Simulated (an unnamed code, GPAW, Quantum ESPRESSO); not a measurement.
# CdF2: valence-band photoemission, part 6 of 7

Wanted: projected DOS of CdF2, weighted into photoemission and X-ray emission spectra, at several levels of theory. Spin–orbit coupling is left out of the bands throughout.

unnamed code, Quantum ESPRESSO 7.5 and GPAW 26.7.0; DFT, LDA, plane-wave PAW, default files, scalar-relativistic (the session's first sound run).

So far, gap on the k-mesh (eV): step 2 (self-consistent run, DOS and bands, LDA) 2.81; step 3 (with PBEsol) 2.94; step 4 (a coarser DOS mesh, LDA) 2.81; step 5 (Quantum ESPRESSO: self-consistent run) 2.76.

## 8. Quantum ESPRESSO: bands

Level of this step: DFT, LDA, plane waves, ultrasoft GBRV pseudopotentials, scalar-relativistic (Quantum ESPRESSO).

The bands are solved at chosen points on the fixed potential.

The input, bands.in:

```
&control
  calculation = 'bands'
  prefix = 'pes'
  outdir = './tmp'
  pseudo_dir = './pp'
  verbosity = 'high'
/
&system
  ibrav = 0
  nat = 3
  ntyp = 2
  ecutwfc = 40.0
  ecutrho = 200.0
  occupations = 'smearing'
  nbnd = 23
  smearing = 'fd'
  degauss = 0.00147
/
&electrons
  conv_thr = 3e-09
  mixing_beta = 0.5
  electron_maxstep = 120
  diago_full_acc = .true.
/
ATOMIC_SPECIES
Cd 112.4140 cd_lda_v1.uspp.F.UPF
F 18.9984 f_lda_v1.4.uspp.F.UPF
CELL_PARAMETERS angstrom
 0.000000000 2.694000000 2.694000000
 2.694000000 0.000000000 2.694000000
 2.694000000 2.694000000 0.000000000
ATOMIC_POSITIONS crystal
Cd 0.000000000 0.000000000 0.000000000
F 0.750000000 0.750000000 0.750000000
F 0.250000000 0.250000000 0.250000000
K_POINTS crystal
92
 0.00000000 0.00000000 0.00000000 1
 0.03333333 0.00000000 0.03333333 1
 0.06666667 0.00000000 0.06666667 1
 0.10000000 0.00000000 0.10000000 1
 0.13333333 0.00000000 0.13333333 1
 0.16666667 0.00000000 0.16666667 1
 ! [... 84 more points ...]
 0.50000000 0.01666667 0.51666667 1
 0.50000000 0.00000000 0.50000000 1
```

Command:

```sh
$ OMP_NUM_THREADS=1 mpirun -n 2 pw.x -nk 2 -in bands.in > bands.out
```

Log:

```text
[banner, memory and clock lines left out]
Program PWSCF v.7.5 starts

          URL

     Atomic positions and unit cell read from directory:
     ./tmp/pes.save/

     Message from routine setup:
     using ibrav=0 with symmetry is DISCOURAGED, use correct ibrav instead

     G-vector sticks info

     bravais-lattice index     =            0
     lattice parameter (alat)  =       7.1997  a.u.
     unit-cell volume          =     263.8878 (a.u.)^3
     number of atoms/cell      =            3
     number of atomic types    =            2
     number of electrons       =        26.00
     number of Kohn-Sham states=           23
     kinetic-energy cutoff     =      40.0000  Ry
     charge density cutoff     =     200.0000  Ry
     Exchange-correlation=  SLA  PZ   NOGX NOGC
                           (   1   1   0   0   0   0   0)

     celldm(1)=   7.199651  celldm(2)=   0.000000  celldm(3)=   0.000000
     celldm(4)=   0.000000  celldm(5)=   0.000000  celldm(6)=   0.000000

     crystal axes: (cart. coord. in units of alat)
               a(1) = (   0.000000   0.707107   0.707107 )
               a(2) = (   0.707107   0.000000   0.707107 )
               a(3) = (   0.707107   0.707107   0.000000 )

     reciprocal axes: (cart. coord. in units 2 pi/alat)
               b(1) = ( -0.707107  0.707107  0.707107 )
               b(2) = (  0.707107 -0.707107  0.707107 )
               b(3) = (  0.707107  0.707107 -0.707107 )

     PseudoPot. # 1 for Cd read from file:
     ./pp/cd_lda_v1.uspp.F.UPF
     Pseudo is Ultrasoft + core correction, Zval = 12.0
     Generated by new atomic code, or converted to UPF format
     Using radial grid of  889 points,  6 beta functions with:
                l(1) =   0
                l(2) =   0
                l(3) =   1
                l(4) =   1
                l(5) =   2
                l(6) =   2
     Q(r) pseudized with  6 coefficients,  rinner =    1.000   1.000   1.000
                                                       1.000   1.000

     PseudoPot. # 2 for F  read from file:
     ./pp/f_lda_v1.4.uspp.F.UPF
     Pseudo is Ultrasoft, Zval =  7.0
     Generated by new atomic code, or converted to UPF format
     Using radial grid of  799 points,  4 beta functions with:
                l(1) =   0
                l(2) =   0
                l(3) =   1
                l(4) =   1
     Q(r) pseudized with  8 coefficients,  rinner =    0.950   0.950   0.950

     atomic species   valence    mass     pseudopotential
     Cd               12.00   112.41400     Cd( 1.00)
     F                 7.00    18.99840     F ( 1.00)

     48 Sym. Ops., with inversion, found

                                    s                        frac. trans.

      isym =  1     identity

 cryst.   s( 1) = (     1          0          0      )
                  (     0          1          0      )
                  (     0          0          1      )

 cart.    s( 1) = (  1.0000000 -0.0000000  0.0000000 )
                  ( -0.0000000  1.0000000  0.0000000 )
                  ( -0.0000000  0.0000000  1.0000000 )

      isym =  2     180 deg rotation - cart. axis [0,0,1]

 cryst.   s( 2) = (     0          1         -1      )
                  (     1          0         -1      )
                  (     0          0         -1      )

 cart.    s( 2) = ( -1.0000000  0.0000000  0.0000000 )
                  (  0.0000000 -1.0000000  0.0000000 )
                  (  0.0000000 -0.0000000  1.0000000 )

      isym =  3     180 deg rotation - cart. axis [0,1,0]

 cryst.   s( 3) = (     0         -1          1      )
                  (     0         -1          0      )
                  (     1         -1          0      )

 cart.    s( 3) = ( -1.0000000 -0.0000000 -0.0000000 )
                  (  0.0000000  1.0000000 -0.0000000 )
                  (  0.0000000  0.0000000 -1.0000000 )

      isym =  4     180 deg rotation - cart. axis [1,0,0]

 cryst.   s( 4) = (    -1          0          0      )
                  (    -1          0          1      )
                  (    -1          1          0      )

 cart.    s( 4) = (  1.0000000  0.0000000 -0.0000000 )
                  ( -0.0000000 -1.0000000 -0.0000000 )
                  ( -0.0000000 -0.0000000 -1.0000000 )

      isym =  5     180 deg rotation - cart. axis [1,1,0]

 cryst.   s( 5) = (    -1          0          1      )
[...]
cart.    s( 5) = ( -0.0000000  1.0000000 -0.0000000 )
[...]
isym =  6     180 deg rotation - cart. axis [1,-1,0]

 cryst.   s( 6) = (     0         -1          0      )
[...]
cart.    s( 6) = (  0.0000000 -1.0000000 -0.0000000 )
[...]
isym =  7      90 deg rotation - cart. axis [0,0,-1]

 cryst.   s( 7) = (     0          1          0      )
[...]
cart.    s( 7) = (  0.0000000  1.0000000  0.0000000 )
[...]
isym =  8      90 deg rotation - cart. axis [0,0,1]

 cryst.   s( 8) = (     1          0         -1      )
[...]
cart.    s( 8) = ( -0.0000000 -1.0000000  0.0000000 )
[...]
isym =  9     180 deg rotation - cart. axis [1,0,1]

 cryst.   s( 9) = (    -1          1          0      )
[...]
cart.    s( 9) = (  0.0000000  0.0000000  1.0000000 )
[...]
isym = 10     180 deg rotation - cart. axis [-1,0,1]

 cryst.   s(10) = (     0          0         -1      )
[...]
cart.    s(10) = ( -0.0000000  0.0000000 -1.0000000 )
[...]
isym = 11      90 deg rotation - cart. axis [0,1,0]

 cryst.   s(11) = (     0          0          1      )
[...]
cart.    s(11) = ( -0.0000000 -0.0000000  1.0000000 )
[...]
isym = 12      90 deg rotation - cart. axis [0,-1,0]

 cryst.   s(12) = (     1         -1          0      )
[...]
cart.    s(12) = (  0.0000000 -0.0000000 -1.0000000 )
[...]
isym = 13     180 deg rotation - cart. axis [0,1,1]

 cryst.   s(13) = (     1          0          0      )
[...]
cart.    s(13) = ( -1.0000000  0.0000000 -0.0000000 )
[...]
isym = 14     180 deg rotation - cart. axis [0,1,-1]

 cryst.   s(14) = (    -1          0          0      )
[...]
cart.    s(14) = ( -1.0000000 -0.0000000  0.0000000 )
[...]
isym = 15      90 deg rotation - cart. axis [-1,0,0]

 cryst.   s(15) = (     0         -1          1      )
[...]
cart.    s(15) = (  1.0000000 -0.0000000 -0.0000000 )
[...]
Computing kpt #:     1  of    46 on this pool

     Computing kpt #:     2  of    46 on this pool

     Computing kpt #:     3  of    46 on this pool

     Computing kpt #:     4  of    46 on this pool

     Computing kpt #:     5  of    46 on this pool

     Computing kpt #:     6  of    46 on this pool

     Computing kpt #:     7  of    46 on this pool

     Computing kpt #:     8  of    46 on this pool

     Computing kpt #:     9  of    46 on this pool

     Computing kpt #:    10  of    46 on this pool

     Computing kpt #:    11  of    46 on this pool

     Computing kpt #:    12  of    46 on this pool

     Computing kpt #:    13  of    46 on this pool

     Computing kpt #:    14  of    46 on this pool

     Computing kpt #:    15  of    46 on this pool

     Computing kpt #:    16  of    46 on this pool

[...]
Computing kpt #:    39  of    46 on this pool

     Computing kpt #:    40  of    46 on this pool

     Computing kpt #:    41  of    46 on this pool

     Computing kpt #:    42  of    46 on this pool

     Computing kpt #:    43  of    46 on this pool

     Computing kpt #:    44  of    46 on this pool

     Computing kpt #:    45  of    46 on this pool

     Computing kpt #:    46  of    46 on this pool

     ethr =  1.15E-11,  avg # of iterations = 62.7

     End of band structure calculation

          k = 0.0000 0.0000 0.0000 (  1139 PWs)   bands (ev):

   -16.1343 -14.9593  -1.2595  -1.2595  -1.2595   0.0354   0.0354   3.3160
     3.3160   3.3160   3.8959   3.8959   3.8959   7.1064  16.6213  16.6213
    16.6213  21.4287  23.9889  23.9889  27.4571  27.4571  27.4571

          k = 0.0000 0.0471-0.0000 (  1127 PWs)   bands (ev):

   -16.1292 -14.9637  -1.2532  -1.2532  -1.2433   0.0296   0.0368   3.2639
     3.3017   3.3017   3.8950   3.8950   3.8953   7.1690  16.5393  16.6423
    16.6423  21.5506  23.8826  23.9966  27.4066  27.4742  27.4742

          k = 0.0000 0.0943-0.0000 (  1127 PWs)   bands (ev):

   -16.1141 -14.9768  -1.2343  -1.2343  -1.1953   0.0110   0.0408   3.1182
     3.2572   3.2572   3.8934   3.8944   3.8944   7.3460  16.3187  16.7041
    16.7041  21.8673  23.6175  24.0196  27.2591  27.5263  27.5263

          k =-0.0000 0.1414 0.0000 (  1139 PWs)   bands (ev):

   -16.0895 -14.9980  -1.2030  -1.2030  -1.1175  -0.0211   0.0471   2.9066
     3.1791   3.1791   3.8903   3.8992   3.8992   7.6126  16.0134  16.8026
    16.8026  22.1734  23.4064  24.0577  27.0262  27.6148  27.6148

          k =-0.0000 0.1886 0.0000 (  1138 PWs)   bands (ev):

   -16.0563 -15.0261  -1.1590  -1.1590  -1.0123  -0.0688   0.0557   2.6601
     3.0667   3.0667   3.8860   3.9134   3.9134   7.9428  15.6725  16.9319
    16.9319  22.0178  23.7030  24.1108  26.7239  27.7044  27.7044

          k = 0.0000 0.2357-0.0000 (  1130 PWs)   bands (ev):

   -16.0158 -15.0597  -1.1025  -1.1025  -0.8840  -0.1342   0.0661   2.4045
     2.9222   2.9222   3.8806   3.9381   3.9381   8.3164  15.3292  17.0844
    17.0844  21.4885  24.1784  24.4201  26.3710  27.6842  27.6842

          k =-0.0000 0.2828 0.0000 (  1134 PWs)   bands (ev):

   -15.9696 -15.0972  -1.0337  -1.0337  -0.7375  -0.2192   0.0778   2.1593
     2.7510   2.7510   3.8736   3.9717   3.9717   8.7198  15.0032  17.2514
    17.2514  20.8402  24.2597  25.3042  25.9862  27.6361  27.6361

          k =-0.0000 0.3300 0.0000 (  1118 PWs)   bands (ev):

   -15.9194 -15.1369  -0.9529  -0.9529  -0.5783  -0.3238   0.0905   1.9382
     2.5598   2.5598   3.8656   4.0120   4.0120   9.1439  14.7057  17.4242
    17.4242  20.1475  24.3535  25.5879  26.2828  27.5708  27.5708

          k = 0.0000 0.3771-0.0000 (  1118 PWs)   bands (ev):

[...]
17.5942  19.4398  24.4576  25.1929  27.3290  27.4915  27.4915

          k = 0.0000 0.4243-0.0000 (  1118 PWs)   bands (ev):

[...]
17.7540  18.7355  24.5691  24.8164  27.4028  27.4028  28.4263

          k = 0.0000 0.4714-0.0000 (  1118 PWs)   bands (ev):

[...]
17.8973  18.0502  24.4726  24.6835  27.3112  27.3112  29.5592

          k =-0.0000 0.5185 0.0000 (  1126 PWs)   bands (ev):

[...]
18.0194  18.0194  24.1735  24.7949  27.2236  27.2236  30.4165

          k =-0.0000 0.5657 0.0000 (  1126 PWs)   bands (ev):

[...]
18.1170  18.1170  23.9294  24.8957  27.1471  27.1471  31.0844

          k =-0.0000 0.6128 0.0000 (  1130 PWs)   bands (ev):

[...]
18.1879  18.1879  23.7487  24.9771  27.0878  27.0878  31.1200

          k = 0.0000 0.6600-0.0000 (  1122 PWs)   bands (ev):

[...]
18.2309  18.2309  23.6378  25.0305  27.0503  27.0503  30.9451

          k = 0.0000 0.7071 0.0000 (  1138 PWs)   bands (ev):

[...]
18.2453  18.2453  23.6004  25.0489  27.0374  27.0374  30.8859

          k = 0.0118 0.7071 0.0118 (  1122 PWs)   bands (ev):

[...]
k = 0.0236 0.7071 0.0236 (  1122 PWs)   bands (ev):

[...]
k = 0.0354 0.7071 0.0354 (  1128 PWs)   bands (ev):

[...]
k = 0.0471 0.7071 0.0471 (  1128 PWs)   bands (ev):

[...]
k = 0.0589 0.7071 0.0589 (  1132 PWs)   bands (ev):

[...]
k = 0.0707 0.7071 0.0707 (  1132 PWs)   bands (ev):

[...]
k = 0.0825 0.7071 0.0825 (  1130 PWs)   bands (ev):

[...]
k = 0.0943 0.7071 0.0943 (  1132 PWs)   bands (ev):

[...]
k = 0.1061 0.7071 0.1061 (  1132 PWs)   bands (ev):

[...]
k = 0.1179 0.7071 0.1179 (  1132 PWs)   bands (ev):

[...]
k = 0.1296 0.7071 0.1296 (  1136 PWs)   bands (ev):

[...]
k = 0.1414 0.7071 0.1414 (  1128 PWs)   bands (ev):

[...]
k = 0.1532 0.7071 0.1532 (  1136 PWs)   bands (ev):

[...]
k = 0.1650 0.7071 0.1650 (  1136 PWs)   bands (ev):

[...]
k = 0.4596 0.4596-0.0000 (  1131 PWs)   bands (ev):

[...]
k = 0.4243 0.4243-0.0000 (  1131 PWs)   bands (ev):

[...]
k = 0.2121 0.2121-0.0000 (  1131 PWs)   bands (ev):

[...]
k = 0.1061 0.1061-0.0000 (  1135 PWs)   bands (ev):

[...]
16.6897  21.7773  23.8452  23.8452  27.4297  27.4497  27.4497

          k = 0.0707 0.0707 0.0707 (  1134 PWs)   bands (ev):

[...]
16.7734  22.1452  23.6906  23.6906  27.3732  27.4291  27.4419

          k = 0.0943 0.0943 0.0943 (  1131 PWs)   bands (ev):

[...]
16.8871  22.5592  23.5083  23.5083  27.1277  27.4321  27.4321

          k = 0.1179 0.1179 0.1179 (  1137 PWs)   bands (ev):

[...]
17.0273  22.9479  23.3156  23.3156  26.8491  27.4208  27.4208

          k = 0.1414 0.1414 0.1414 (  1122 PWs)   bands (ev):

   -16.0043 -15.0726  -1.1171  -1.1171  -0.8392  -0.0015  -0.0015   2.3572
     3.0636   3.0636   3.4728   3.9107   3.9107   8.4608  15.1936  17.1896
    17.1896  23.1250  23.1250  23.2412  26.5659  27.4088  27.4088

          k = 0.1650 0.1650 0.1650 (  1125 PWs)   bands (ev):

   -15.9611 -15.1102  -1.0767  -1.0767  -0.7009  -0.0038  -0.0038   2.1586
     2.9778   2.9778   3.2999   3.9196   3.9196   8.8376  14.8854  17.3684
    17.3684  22.9447  22.9447  23.3922  26.2955  27.3968  27.3968

          k = 0.1886 0.1886 0.1886 (  1128 PWs)   bands (ev):

   -15.9136 -15.1518  -1.0372  -1.0372  -0.5504  -0.0006  -0.0006   1.9757
     2.8852   2.8852   3.1094   3.9299   3.9299   9.2256  14.5882  17.5572
    17.5572  22.7798  22.7798  23.4000  26.0485  27.3860  27.3860

          k = 0.2121 0.2121 0.2121 (  1125 PWs)   bands (ev):

   -15.8625 -15.1968  -1.0006  -1.0006  -0.3917   0.0091   0.0091   1.8138
     2.7898   2.7898   2.9076   3.9408   3.9408   9.6156  14.3033  17.7485
    17.7485  22.6337  22.6337  23.3016  25.8298  27.3771  27.3771

          k = 0.2357 0.2357 0.2357 (  1131 PWs)   bands (ev):

[... further rows ...]
```

Numbers from this step:

```yaml
gap_on_the_path: 2.756 eV
least_direct_gap_on_the_path: 3.211 eV
valence_top_on_path: 1.00e-4 eV
```

The electronic bands at the labelled points (eV, zero at the valence-band maximum; v1 is the highest filled band, c1 the lowest empty one):

```tsv
point	v4	v3	v2	v1	c1
Γ	-1.03	-0.45	-0.45	-0.45	2.76
X	-3.08	-0.55	-0.09	-0.09	7.71
U	-2.35	-1.00	-0.37	-0.20	7.67
jump to K	-2.35	-1.00	-0.37	-0.20	7.67
Γ	-1.03	-0.45	-0.45	-0.45	2.76
L	-1.93	-1.93	-0.37	-0.37	6.90
W	-1.58	-1.58	-0.65	0.00	7.78
X	-3.08	-0.55	-0.09	-0.09	7.71
```

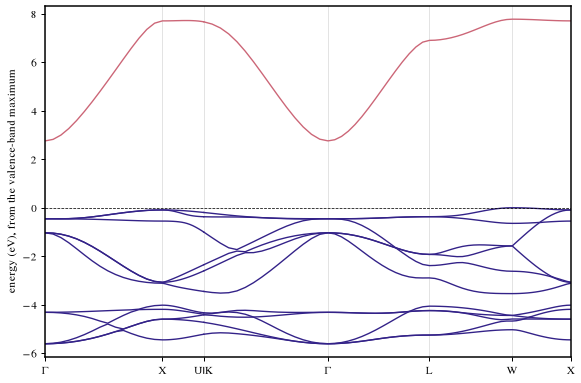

Electronic bands along the path; lines of filled and empty bands in two colours.

At this level the gap is 2.76 eV on the path.

On this path the gap is indirect, 2.76 eV, with the valence top at W and the conduction bottom at Γ. The least direct gap is 3.21 eV.

(Continued in part 7 of 7.)

[Logs are printed without paths, hosts, clocks, repeated set-up lines and the standing remarks that a program may print on its own settings, such as how far it seeks lower states.]

[Hosts, paths, dates, database ids (printed as entryN), source tags and the programs' standing remarks are cut or masked in the printed files.]

[Maps of the electrostatic potential energy from the unnamed code leave out the sawtooth potential of an applied field or a dipole correction, so their vacuum need not be flat; work functions include it.]

[Peak lists hold at most the 14 tallest peaks of each spectrum; further lines can be left out.]
